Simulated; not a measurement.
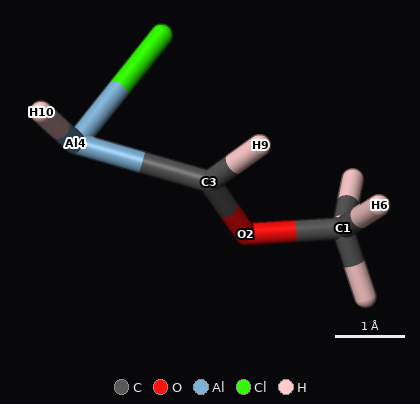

Figure 1. The structure (stick view, seen at a tilt; atoms are numbered from 1 in the order of the input). Sticks mark near contacts. Bond lengths as drawn: Al–C 2.02 Å, Al–Cl 2.24 Å, Al–H 1.59 Å, C–H 0.07 to 1.10 Å and C–O 1.28 to 1.43 Å.

# Single-point calculation of C2H6AlClO

The run: single-point calculation of C2H6AlClO. Method and program: RKS BLYP/def2-TZVP.

Some settings of this run were made unusual or wrong on purpose. The geometry comes from this level: PBE0-D4/def2-TZVP. Figures and captions count atoms from 1; the log counts them from 0 in places.

## The program's output
```
Functional definition: BLYP
  name "BLYP"
  cite "Becke, Phys. Rev. A 38, 3098 (1988) doi:10.1103/PhysRevA.38.3098"
  cite "Lee, Yang & Parr, Phys. Rev. B 37, 785 (1988) doi:10.1103/PhysRevB.37.785"
  parameter beta = 0.0042
  parameter a = 0.04918
  parameter b = 0.132
  parameter c = 0.2533
  parameter d = 0.349
  exchange = b88_x(beta = beta)
  correlation = lyp_c(a = a, b = b, c = c, d = d)
591 factors; integrals over basis functions are off by at most 8.7e-1 eV
mean field evaluation 1: about -22393.2670 eV, gradient 2.0e2 eV
mean field evaluation 2: about -21780.1764 eV, gradient 3.5e2 eV
mean field evaluation 4: about -22457.9537 eV, gradient 5.7e1 eV
mean field evaluation 8: about -22462.9879 eV, gradient 3.5e1 eV
mean field evaluation 16: about -22468.1671 eV, gradient 1.5e0 eV
mean field evaluation 32: about -22468.1680 eV, gradient 3.7e0 eV
mean field -22468.21953046 eV, -825.6918382382 hartree, gradient 2.0e-5 eV, S^2 0.000000; 3 other end points of the search recorded, 0 dependent functions left out
the calculation of the forces begins
reference -22468.21992834 eV, -825.6918528600 hartree; 28, 28 occupied and 175, 175 virtual orbitals, 591 factors
Total energy: -22468.21992834 eV, -825.6918528600 hartree
Atom 0 at    -1.328772     1.103386    -0.988580 Å, force    -4.001601 -11263.551618 -11275.917795 eV/Å
Atom 1 at    -0.904324    -0.070361    -0.281588 Å, force    -2.542159    -2.438729     1.495391 eV/Å
Atom 2 at     0.339940    -0.373502    -0.233213 Å, force     3.346412    -0.701445    -0.268320 eV/Å
Atom 3 at     1.187860    -1.471296     1.241698 Å, force    -0.762893    -0.274790    -0.005438 eV/Å
Atom 4 at     1.428327     0.716132     1.680700 Å, force     0.102986     0.937339     0.782919 eV/Å
Atom 5 at    -0.631286     1.324607    -1.798647 Å, force    -0.197554    -0.579878     0.789965 eV/Å
Atom 6 at    -1.358550     1.927801    -0.275491 Å, force     0.079200    -1.640051    -1.327079 eV/Å
Atom 7 at    -2.324766     0.900533    -1.375765 Å, force     1.272072     0.075686     0.749504 eV/Å
Atom 8 at     0.962179     0.211586    -0.927754 Å, force     0.061404    -0.131712    -0.829329 eV/Å
Atom 9 at     2.550594    -2.141597     0.781550 Å, force     0.262666    -0.003377    -0.170224 eV/Å
Atom 10 at    -1.328772     1.153386    -0.938580 Å, force     2.379467 11268.308578 11274.700405 eV/Å
Dipole moment:    -1.173720     1.052445    -1.099022 e Å
```

This output came from the following input.

## Input file
```yaml
crystal:
  periodic: [false, false, false]
  atoms:
    - {symbol: C, position_ang: [-1.328772, 1.103386, -0.988580]}
    - {symbol: O, position_ang: [-0.904324, -0.070361, -0.281588]}
    - {symbol: C, position_ang: [0.339940, -0.373502, -0.233213]}
    - {symbol: Al, position_ang: [1.187860, -1.471296, 1.241698]}
    - {symbol: Cl, position_ang: [1.428327, 0.716132, 1.680700]}
    - {symbol: H, position_ang: [-0.631286, 1.324607, -1.798647]}
    - {symbol: H, position_ang: [-1.358550, 1.927801, -0.275491]}
    - {symbol: H, position_ang: [-2.324766, 0.900533, -1.375765]}
    - {symbol: H, position_ang: [0.962179, 0.211586, -0.927754]}
    - {symbol: H, position_ang: [2.550594, -2.141597, 0.781550]}
    - {symbol: H, position_ang: [-1.328772, 1.153386, -0.938580]}
basis:
  gaussian: {orbitals: def2-TZVP, fitting: {mean_field: def2-universal-jkfit}}
hamiltonian: {xc: {name: BLYP}}
output: {forces: true}
```

Launch command:
```bash
dft run in.yaml --threads 4 --pin off --events-out ev --progress --plain --max-ram 10444MiB
```

## Outcome

- outcome: converged
- total energy: −22468.2199 eV
- SCF solution under orbital rotations: stable
- largest force (length of the vector): 15940.315 eV/Å
- dipole moment: 9.23 D
- hardware: 4 threads of Intel Xeon, 15 GiB of memory available, shared host
- wall time: 2.9 s (CPU time 10 s)
- peak memory: 0.54 GiB

## Diagnosis

The input was spoiled on purpose: two atoms are placed far too close. The run converged all the same; its numbers are those of the faulty input and shouldn't be used.
